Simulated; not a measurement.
# C₃H₃NSi: single-point calculation

C₃H₃NSi, SMILES C#C[SiH2]C#N, computed with RKS BHLYP/6-31++G**.

The geometry was changed on purpose from one at this level: PBE0-D4/def2-TZVP. Figures and captions count atoms from 1; the log counts them from 0 in places.

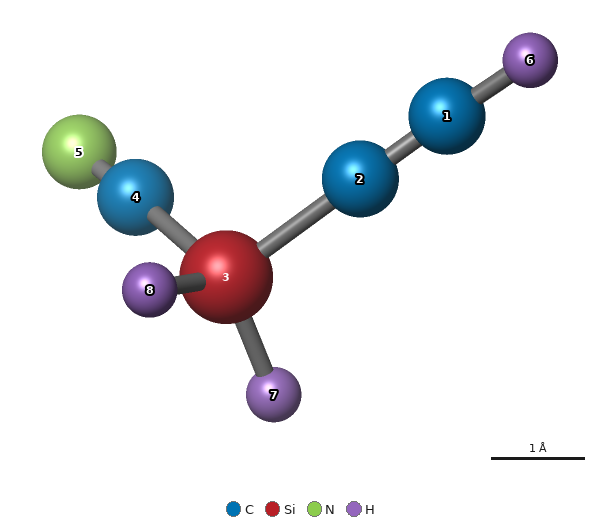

Figure 1. The input geometry (ball-and-stick view, seen at a tilt; atoms are numbered from 1 in the order of the input).

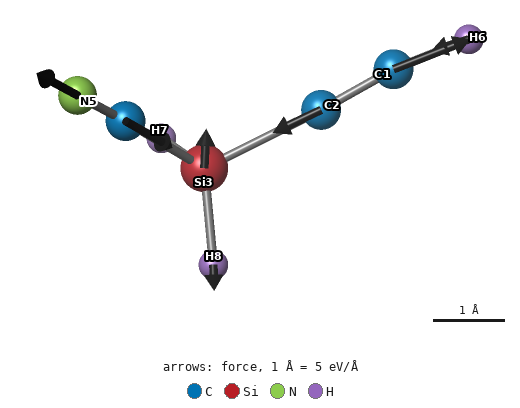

Figure 2. Forces on the atoms as black arrows (ball-and-stick view, seen at a tilt; atoms are numbered from 1 in the order of the input). The largest act on C1 (5.85 eV/Å); C4 (5.54 eV/Å); N5 (4.80 eV/Å); C2 (3.81 eV/Å), among others. The geometry is not a stationary point of this energy.

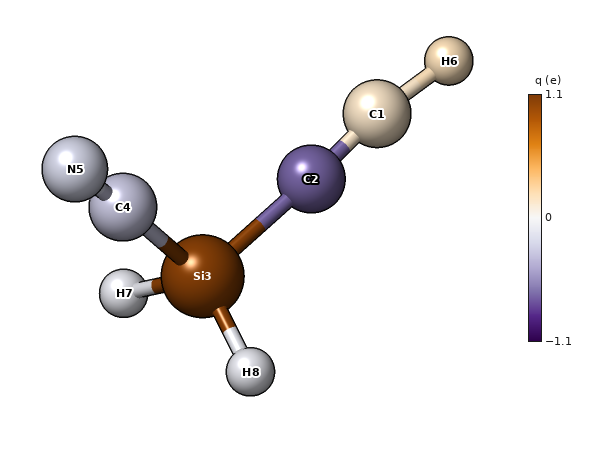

Figure 3. Mulliken charges, as the colour of each atom (ball-and-stick view, seen at a tilt; atoms are numbered from 1 in the order of the input). By element: C −0.69 to +0.15, Si +1.04, N −0.22 and H −0.09 to +0.21 e.

The input and output of the run follow.

The input:
```yaml
crystal:
  periodic: [false, false, false]
  atoms:
    - {symbol: C, position_ang: [0.593357, 0.240315, 2.145660]}
    - {symbol: C, position_ang: [0.440573, -0.073479, 1.019832]}
    - {symbol: Si, position_ang: [0.207915, -0.479479, -0.771962]}
    - {symbol: C, position_ang: [-1.169594, 0.627527, -1.449465]}
    - {symbol: N, position_ang: [-1.987720, 1.257044, -1.876796]}
    - {symbol: H, position_ang: [0.783617, 0.389928, 3.265180]}
    - {symbol: H, position_ang: [1.457395, -0.110466, -1.492104]}
    - {symbol: H, position_ang: [-0.193224, -1.798307, -0.916974]}
basis:
  gaussian: {orbitals: "6-31++G**"}
hamiltonian: {xc: {name: BHLYP}}
output: {forces: true}
```

Launch command:
```bash
dft run in.yaml --threads 2 --pin off --events-out ev --progress --plain --max-ram 4352MiB
```

What the program printed:
```
Functional definition: BHLYP
  name "BHLYP"
  cite "Becke, J. Chem. Phys. 98, 1372 (1993) doi:10.1063/1.464304"
  cite "Becke, Phys. Rev. A 38, 3098 (1988) doi:10.1103/PhysRevA.38.3098"
  cite "Lee, Yang & Parr, Phys. Rev. B 37, 785 (1988) doi:10.1103/PhysRevB.37.785"
  parameter a = 0.5
  exchange = (1 - a)*b88_x + a*exact_x
  correlation = lyp_c
1040 factors; integrals over basis functions are off by at most 1.2e-3 eV
mean field evaluation 1: about -12514.8954 eV, gradient 5.2e1 eV
mean field evaluation 2: about -12514.6984 eV, gradient 5.4e1 eV
mean field evaluation 4: about -12521.3660 eV, gradient 3.0e0 eV
mean field evaluation 8: about -12521.8723 eV, gradient 5.7e-1 eV
mean field evaluation 16: about -12521.8730 eV, gradient 5.5e-5 eV
mean field -12521.87300281 eV, -460.1703452228 hartree, gradient 5.7e-5 eV, S^2 0.000000; 0 other end points of the search recorded, 0 dependent functions left out
the calculation of the forces begins
reference -12521.87323137 eV, -460.1703536224 hartree; 21, 21 occupied and 96, 96 virtual orbitals, 1040 factors
Total energy: -12521.87323137 eV, -460.1703536224 hartree
Atom 0 at     0.593357     0.240315     2.145660 Å, force     0.988991     0.726046     5.723889 eV/Å
Atom 1 at     0.440573    -0.073479     1.019832 Å, force    -0.617947    -0.743209    -3.680332 eV/Å
Atom 2 at     0.207915    -0.479479    -0.771962 Å, force     0.563962     2.641564     0.739600 eV/Å
Atom 3 at    -1.169594     0.627527    -1.449465 Å, force     4.027875    -3.204553     2.055502 eV/Å
Atom 4 at    -1.987720     1.257044    -1.876796 Å, force    -3.505127     2.724959    -1.826594 eV/Å
Atom 5 at     0.783617     0.389928     3.265180 Å, force    -0.530297    -0.148638    -2.773733 eV/Å
Atom 6 at     1.457395    -0.110466    -1.492104 Å, force    -0.433010    -0.235668     0.082886 eV/Å
Atom 7 at    -0.193224    -1.798307    -0.916974 Å, force    -0.494446    -1.760501    -0.321217 eV/Å
Dipole moment:     0.582615    -0.467329     0.411736 e Å
```

Key numbers:

```json
{"quantity": "outcome", "value": "converged"}
{"quantity": "total energy", "value": "−12521.8732 eV"}
{"quantity": "SCF solution under orbital rotations", "value": "stable"}
{"quantity": "largest force (length of the vector)", "value": "5.854 eV/Å"}
{"quantity": "dipole moment", "value": "4.10 D"}
{"quantity": "hardware", "value": "2 threads of Arm Neoverse V2, 23 GiB of memory available, shared host"}
{"quantity": "wall time", "value": "2.8 s (CPU time 5.2 s)"}
{"quantity": "peak memory", "value": "0.21 GiB"}
```
